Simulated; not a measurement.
# Te_F in MgF₂: formation energy and charge states

Te on an F site (Te_F) in MgF₂ (P4₂/mnm), in a supercell of 72 atoms. The total energies were computed with PBEsol. Formation energies are given with chemical potentials of the pure elements. For F that is the F-rich limit. Other conditions shift all charge states alike, by an amount that depends on the compounds of Te too. Each straight piece belongs to one charge state, whose charge is the slope; dots mark the transition levels.

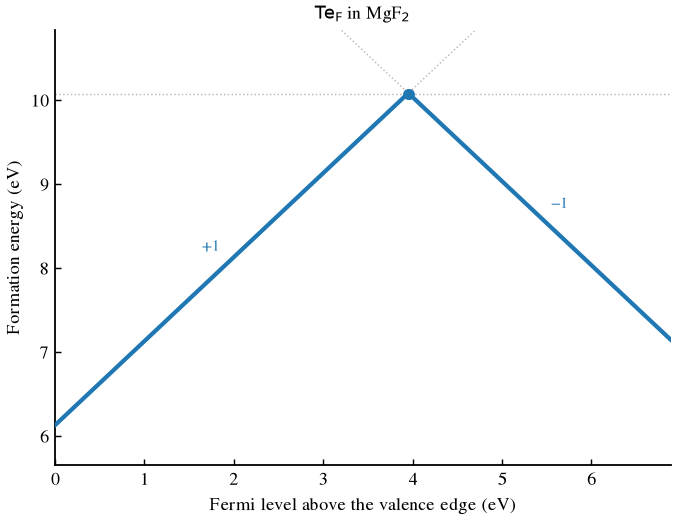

**Which charge state is the lowest with the Fermi level 1.4 eV above the valence edge, and what does the defect cost there?** +1, at 7.53 eV.

**Where is the level ε(+1/0)?** 3.94 eV above the valence edge, which is 2.94 eV below the conduction edge.

**Does it act as a donor or an acceptor when the Fermi level is in the middle of the gap?** As a donor: it is positively charged.

Charge states from +1 to −1 were run. The corrections for finite cell size reach 0.73 eV. PBEsol gives a gap of 6.89 eV, probably less than the measured one, and it can misplace deep levels by an eV or more. Te is taken from the pure element. If one of its compounds is more stable under these conditions, the defect costs more, by the same amount in every charge state.

Measured cost of this study's runs, whether or not they are used above, all on 4 threads of Arm Neoverse V1, shared host:

| run | level | formula | atoms | charge | k-mesh | cutoff | runs | wall time |
| --- | --- | --- | --- | --- | --- | --- | --- | --- |
| relaxation of atoms | PBEsol | Mg24TeF47 | 72 | -1 | 1×1×1 | 420 eV | 1 | 4 min |
| relaxation of atoms | PBEsol, spin-polarised | Mg24TeF47 | 72 | 0 | 1×1×1 | 420 eV | 1 | 3.4 min |
| relaxation of atoms | PBEsol | Mg24TeF47 | 72 | +1 | 1×1×1 | 420 eV | 1 | 6.3 min |
| relaxation of atoms | PBEsol, spin-polarised | Mg24TeF47 | 72 | +1 | 1×1×1 | 420 eV | 1 | 9 min |
| relaxation of atoms | PBEsol | MgF2 | 18 | 0 | 2×2×1 | 420 eV | 1 | 2.1 s |
| SCF and bands | PBEsol | MgF2 | 6 | 0 | 6×6×9 | 420 eV | 2 | 3 to 3.1 s each |
| SCF, from a saved state | PBEsol | Mg24TeF47 | 72 | -1 | 2×2×2 | 420 eV | 1 | 93 s |
| SCF, from a saved state | PBEsol, spin-polarised | Mg24TeF47 | 72 | 0 | 2×2×2 | 420 eV | 3 | 4 to 4.5 min each |
| SCF and fields at the nuclei, from a saved state | PBEsol, spin-polarised | Mg24TeF47 | 72 | 0 | 2×2×2 | 420 eV | 1 | 3.4 min |
| SCF, from a saved state | PBEsol | Mg24TeF47 | 72 | +1 | 2×2×2 | 420 eV | 1 | 92 s |
| SCF and fields at the nuclei, from a saved state | PBEsol, spin-polarised | Mg24TeF47 | 72 | +1 | 2×2×2 | 420 eV | 1 | 3.6 min |
| SCF | PBEsol | MgF2 | 18 | 0 | 4×4×2 | 420 eV | 1 | 1.6 s |
| place-levels (post-processing) | PBEsol | Mg24TeF47 | 72 | 0 | – | – | 1 | 0.48 s |

Each time is that of one step. Some steps read the files of earlier runs, which need not all be listed here.
